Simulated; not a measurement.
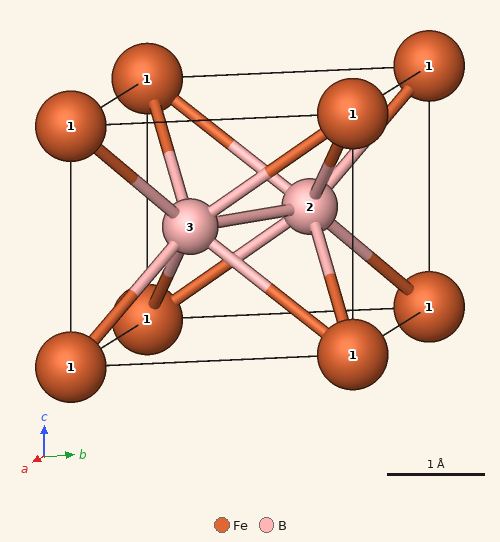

**Figure 1.** The structure as given in the input (ball-and-stick view of the cell of the calculation, seen slightly off an axis; atoms are numbered from 1 in the order of the input). An atom can appear more than once, as a periodic image.

Run report: FeB$_{2}$, phonon calculation

The run: phonon calculation of FeB$_{2}$ (P6/mmm, 3 atoms in the cell). Method and program: DFT LDA, scalar-relativistic, plane waves, PAW, no spin polarisation.

The structure derives from an entry of the Crystallography Open Database. It belongs to a series of runs on one base structure; here: phonons at volume × 0.98. Figures and captions count atoms from 1; the log counts them from 0 in places.

**Output**
```
zone centre: on kpoints.mp_grid the ground state, and the responses unless they are solved on pairs of k-points, stand on 819 of the mesh's 5184 k-points, reduced under 4 symmetry operations, with k and −k counted as one. Each operation leaves every solved displacement unchanged or reverses it
Engine: dft, aarch64-unknown-linux-gnu
Pseudopotentials: kind: paw
Pseudopotential: Fe, paw, valence charge 16, recommended cutoff 420 eV (normal), Fe.paw
Pseudopotential: B, paw, valence charge 3, recommended cutoff 420 eV (normal), B.paw
Functional definition: SPW92
  exchange = slater_x
  correlation = pw_c
Crystal: 3 atoms, lattice volume = 19.996 Å³
Basis set: ecut = 420 eV, 393 PW (Γ), exchange–correlation on 48×48×36 points (8 copies of the dense FFT grid, shifted against one another)
Bands: 15, of which v1, the nominal top of the filled ones, is band 11 counted from 1 (10 counted from 0)
Symmetry: 24 space group operations
k-points: 819 of 5184 (irreducible under 4 space group operations, time reversal used)
Non-local potential: Fe, projectors of the file, l = 0: 3, l = 1: 2, l = 2: 3, l = 3: 1
Non-local potential: B, projectors of the file, l = 0: 2, l = 1: 2, l = 2: 1
PAW form: soft (Blöchl's): semilocal exchange-correlation on the pseudo side does not see the compensation charge
PAW frozen core: Fe, regenerated for the run's functional, and the local potential with it (the file was generated under x = pbe(κ = 0.804, μ = 0.2195149727645171), c = pbe(β = 0.06672455060314922))
PAW frozen core: B, regenerated for the run's functional, and the local potential with it (the file was generated under x = pbe(κ = 0.804, μ = 0.2195149727645171), c = pbe(β = 0.06672455060314922))
PAW one-centre angular grid: Fe, 590 points (default); XC on 64 Gauss nodes
PAW one-centre angular grid: B, 110 points (default); XC on 64 Gauss nodes
Initial density: superposition of atomic densities (neutral atoms: chi_scale 0, normalization atom), corrected by the library's trained network
Initial wavefunctions: pseudopotential atomic-orbital guess
Functional: x = slater, c = lda
SCF iter   1: F=—  HF=-4719.976974 eV  |F-HF|=—  |Δ(HF+E_count)|=         —  Δρ=1.09e-2  dr2=8.20e-3  ethr=1.77e-3  ⟨swp⟩=4.2  Hψ=53662  notcnv=0
preconditioner: auto → none  [metal: Δε(μ)=0.007 eV  Ē_g=9.291 eV  σ=0.200 eV  W_gap=0.02  n_scr=8 (ndim 8)  ℏωp=31.1 eV  f_vac=0.000  D(μ)=2.01/eV (n_scr^D=26)  sad-step TF]
SCF iter   2: F=—  HF=-4719.975677 eV  |F-HF|=—  |Δ(HF+E_count)|=   1.30e-3  Δρ=6.42e-3  dr2=5.33e-3  ethr=3.73e-5  ⟨swp⟩=1.0  Hψ=19001  notcnv=0
SCF iter   3: F=—  HF=-4719.974593 eV  |F-HF|=—  |Δ(HF+E_count)|=   1.08e-3  Δρ=9.45e-4  dr2=1.67e-4  ethr=2.42e-5  ⟨swp⟩=1.1  Hψ=12337  notcnv=0
SCF iter   4: F=—  HF=-4719.974555 eV  |F-HF|=—  |Δ(HF+E_count)|=   3.79e-5  Δρ=4.40e-4  dr2=2.45e-5  ethr=7.61e-7  ⟨swp⟩=2.9  Hψ=21406  notcnv=0
SCF iter   5: F=—  HF=-4719.974550 eV  |F-HF|=—  |Δ(HF+E_count)|=   5.46e-6  Δρ=4.08e-5  dr2=1.18e-7  ethr=1.11e-7  ⟨swp⟩=2.4  Hψ=17576  notcnv=0
SCF iter   6: F=—  HF=-4719.974548 eV  |F-HF|=—  |Δ(HF+E_count)|=   1.51e-6  Δρ=7.46e-6  dr2=2.47e-9  ethr=5.36e-10  ⟨swp⟩=2.2  Hψ=18979  notcnv=0
SCF iter   7: F=—  HF=-4719.974548 eV  |F-HF|=—  |Δ(HF+E_count)|=  8.19e-12  Δρ=1.14e-6  dr2=1.11e-10  ethr=1.12e-11  ⟨swp⟩=2.6  Hψ=21228  notcnv=0
SCF iter   8: F=-4719.974548 eV  HF=-4719.974548 eV  |F-HF|=9.09e-13  |Δ(HF+E_count)|=  9.09e-12  Δρ=1.01e-7  dr2=5.00e-13  ethr=1.00e-12  ⟨swp⟩=5.4  Hψ=50693  notcnv=0
SCF 1 converged in 8 iterations: F = -4719.974548 eV  dr2 = 5.00e-13
  greatest PAW one-centre occupation: 1.003 electrons in one spin orbital (limit 2), on the Fe atom at site 0 (counted from 0), in its partial waves of l = 1
```

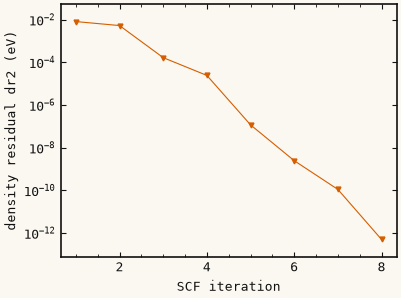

**Figure 2.** Convergence of the self-consistent field: density residual dr2 against the SCF iteration. The residual falls at every step.

```
DFPT response loops at Γ: preconditioner auto → Kerker (q_TF=auto, 2.772 Å⁻¹) (partly filled bands, converged f_vac=0.000); β = 1.00, the filter's whole step (`scf.mixing.beta` (0.50) is not read by the response loops under this deck's `scf.mixing.preconditioner`; to damp them name `kerker` or `kerker_dos`, under which they read `scf.mixing.beta`, and type it under 1.00, their step now; both keys bind the ground state too); Broyden in place of MSR1
SCF converged after 8 iterations
Free energy (F): -4719.974548 eV
Harris-Foulkes:  -4719.974548 eV  (|F-HF|=9.09e-13)
Internal energy: -4719.933926 eV  (E = F + TS)
E sigma→0 (E₀):  -4719.954237 eV
Entropy (-TS):   -0.040622 eV (-13.541 meV/atom)
Fermi energy:    19.073202 eV
--- Per-component energies (eV) ---
  E_band       = -148.458391
  E_kinetic    = 464.816927
  E_local      = -2373.476392  (includes V_loc(G=0)·N_el)
  E_nonlocal   = 243.294851
  E_hartree    = 1027.396382
  E_xc         = -186.259520
  E_vxc        = -234.487385  (∫ρ·V_xc dr)
  E_paw        = -1450.067619  (= ΣΔE_a)
  E_vpaw       = -303.399893  (= ΣTr[D̂ρ^β])
  E_aug_tail   = 0.000736  (compensation charges beyond the density's cutoff)
  E_ewald      = -2446.132495
  E_core_change = 0.493204  (= ΣΔE_core)
  E_smearing   = -0.040622  (= −TS)
  E_closure    = 0.000000  (closes the sum)
  Σ components = -4719.974548   (vs F -4719.974548, Δ=0.00e0)
--- Band table (eV; the first three rows and the last of 819) ---
  k-point 0: bands = ["-67.5046", "-34.1205", "-33.9084", "-33.9084", "3.0145", "13.3840", "13.3840", "14.9642", "18.0263", "18.0263", "19.4026", "21.8003", "21.8003", "22.4630", "22.4630"]
  k-point 1: bands = ["-67.5035", "-34.1305", "-33.9073", "-33.9073", "3.0968", "13.4507", "13.4507", "14.8806", "17.8315", "17.8315", "19.2284", "21.7120", "21.7120", "22.7441", "22.7441"]
  k-point 2: bands = ["-67.5004", "-34.1589", "-33.9042", "-33.9042", "3.3417", "13.6497", "13.6497", "14.5649", "17.3657", "17.3657", "18.8832", "21.4495", "21.4495", "23.4675", "23.4675"]
  k-point 818: bands = ["-67.4706", "-34.3692", "-33.9298", "-33.9057", "8.5522", "10.6679", "12.3406", "12.3673", "14.0301", "18.5834", "19.1057", "20.4494", "21.3316", "21.7508", "25.5465"]
--- Phonons (Γ-DFPT): 4 representative perturbations + reference, on 819 of 5184 k-points (Σ response iterations 12) ---
  k mesh reduced under 4 symmetry operations, with k and −k counted as one. Each operation leaves every solved displacement unchanged or reverses it
  ASR residual: 1.540e-5 → 0.000e0 eV/Å²; symmetrization residual: 9.286e-7 eV/Å²
  ASR residual per site (eV/Å²): 9.13e-6 1.54e-5 1.54e-5
  Γ frequencies (cm⁻¹): 0.00 0.00 0.00 303.04 408.10 408.10 541.30 797.36 797.36
  non-analytic LO–TO correction: not included (Born effective charges unavailable; polar crystals: no LO–TO splitting at Γ)
```

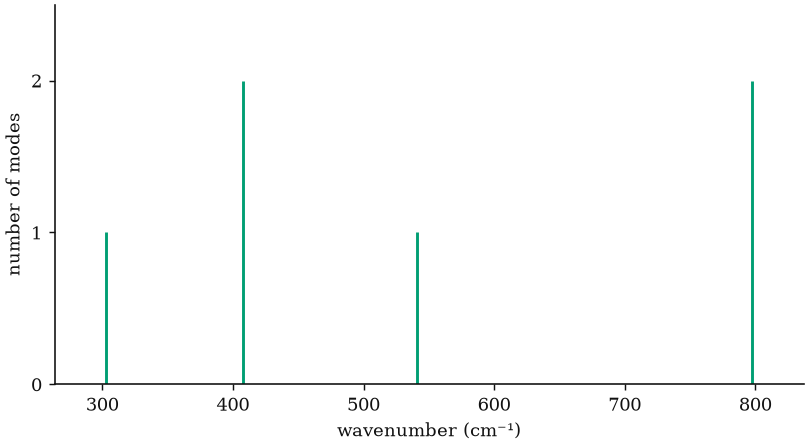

**Figure 3.** Optical phonons at the zone centre (no LO–TO term); neighbouring modes closer than 3 cm⁻¹ are counted in one stick. 6 modes from 303 to 797 cm⁻¹, none imaginary.

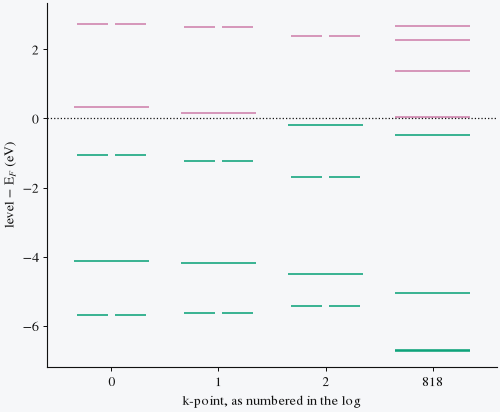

**Figure 4.** Kohn–Sham levels near the Fermi level (dotted) at the few k-points that the log prints; levels within 0.02 eV of each other stand side by side. The system is metallic on the full mesh.

The run was set up as follows.

**The input**
```yaml
crystal:
  lattice:
    - [3.0198746901, 0.0, 0.0]
    - [-1.5099373451, 2.6152881979, 0.0]
    - [0.0, 0.0, 2.5318855425]
  atoms:
    - { symbol: Fe, position: [0.0, 0.0, 0.0] }
    - { symbol: B, position: [0.3333333333, 0.6666666667, 0.5] }
    - { symbol: B, position: [0.6666666667, 0.3333333333, 0.5] }
basis:
  ecutwfc: 420
kpoints:
  mp_grid: { grid: [18, 18, 16] }
hamiltonian:
  xc: lda
scf:
  occupations: { method: gaussian, width: 0.2 }
output:
  eigenvalues: true
phonons:
  method: dfpt
  eigenvectors: true
```

Command:
```bash
dft run input.yaml --threads 1 --pin off --max-ram 3072MiB --backend cpu --events-out ev --progress --plain --runs-dir out
```

**Results in brief**

```json
{"quantity": "outcome", "value": "converged"}
{"quantity": "space group (tolerance 0.01 Å)", "value": "P6/mmm (191)"}
{"quantity": "electrons treated", "value": "22"}
{"quantity": "free energy", "value": "−4719.9745 eV"}
{"quantity": "Fermi energy", "value": "19.073 eV"}
{"quantity": "gap on the k-point mesh", "value": "none (metallic)"}
{"quantity": "hardware", "value": "1 thread of Arm Neoverse N1, 24 GiB of memory available, shared host"}
{"quantity": "wall time", "value": "3.2 min"}
{"quantity": "peak memory", "value": "1.1 GiB"}
```

**Notes**

Results for this metal are sensitive to the k-point mesh. The run has no spin polarisation, so a magnetic state may lie lower.
